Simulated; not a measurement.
The calculation's input:

```
crystal:
  lattice:
    - [0.0, 3.926302291, 3.926302291]
    - [3.926302291, 0.0, 3.926302291]
    - [3.926302291, 3.926302291, 0.0]
  atoms:
    - { symbol: Sn, position: [0.0, 0.0, 0.0] }
    - { symbol: Bi, position: [0.25, 0.25, 0.25] }
    - { symbol: Bi, position: [0.75, 0.75, 0.75] }
    - { symbol: Bi, position: [0.5, 0.5, 0.5] }
basis:
  ecutwfc: 500
kpoints:
  mp_grid: { grid: [12, 12, 12] }
hamiltonian:
  xc: r2scan
scf:
  occupations: { method: gaussian, width: 0.15 }
output:
  forces: true
  stress: true
  eigenvalues: true
  write_density: true
  write_potential: true
  elf: true
  volumetric_format: npy
```

Run with:

```sh
dft run input.yaml --threads 1 --pin off --max-ram 2560MiB --backend cpu --events-out ev --progress --plain --runs-dir out
```

Below, planes, directions and counts refer to the conventional cell (a = 7.85 Å, b = 7.85 Å, c = 7.85 Å, α = 90.00°, β = 90.00°, γ = 90.00°).

Space group Fm-3m; a structure from a database of computed crystals, not necessarily the ambient phase; computed without spin polarisation.

Computed with an electronic-structure code, DFT r2SCAN, scalar-relativistic, plane waves, PAW.

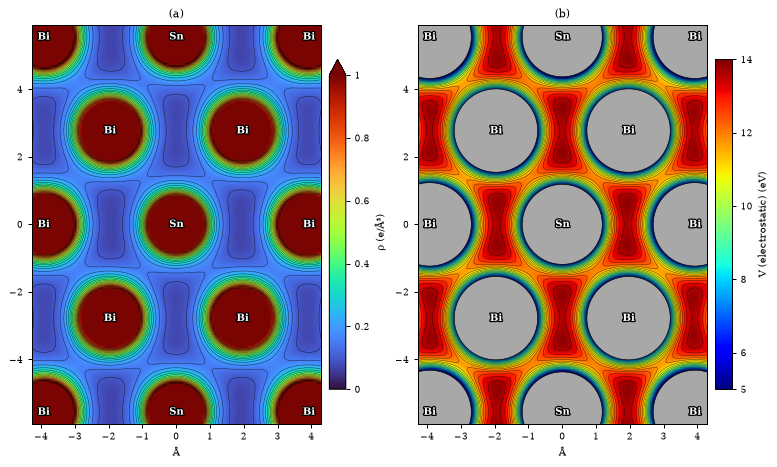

SnBi$_{3}$. (a) valence charge density (pseudo); (b) electrostatic potential (local pseudopotential plus Hartree) felt by an electron on the (011) plane of the conventional cell. Grey discs cover the atomic cores in the potential map.

Read the bonding off the picture.

The plane passes through Sn and Bi nuclei. Sn–Bi (3.40 Å): ρ is about 0.15 e/Å³ halfway. Bi–Bi (3.40 Å): the density is about 0.16 e/Å³ at the midpoint. Between the atoms the lowest density in this plane is 0.07 e/Å³. Outside the cores the potential energy rises away from the atoms and is highest about 2.1 Å from the nearest atoms; its zero is arbitrary.

Metal or insulator at this level of theory?

It is gapless in this calculation (a metal or semimetal).

Time and hardware: the r2SCAN single point behind this (4 atoms in its input) took 38 s of wall time on one thread of Arm Neoverse V2, with a peak memory of 0.93 GiB. The host was shared, and the program was a development build.
